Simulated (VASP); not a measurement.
# Electronic density of states of Sb₂O₃

Valentinite (Sb₂O₃) in the orthorhombic space group Pccn, a = 4.782 Å, b = 12.088 Å and c = 5.313 Å. An LDA calculation by VASP (6 × 3 × 6 k-points). The cell was relaxed with LDA. Zero is the top of the valence band.

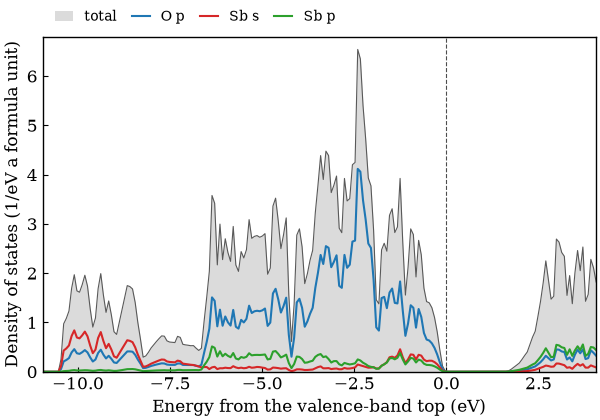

A gap of 1.55 eV parts the filled from the empty states on this mesh. The filled states reach without a break from zero down to about −10.5 eV and hold 22 electrons a formula unit; taken together they are mainly O p (about 45 %). The run's other 6 electrons a formula unit lie deeper. Gaps from LDA tend to be too small. Shares are parts of the total, and like the curves by orbital they count only what lies inside spheres round the atoms. Spin–orbit coupling is left out. Sb₂O₃ is reported in other crystal structures too.

The run (VASP, SCF and DOS, LDA, Sb2O3, 20 atoms, k-mesh 6×3×6, cutoff 520 eV) took 2.5 min on 8 MPI ranks of Intel Xeon Platinum 8259CL at 2.50GHz (Skylake/Cascade Lake), shared host.
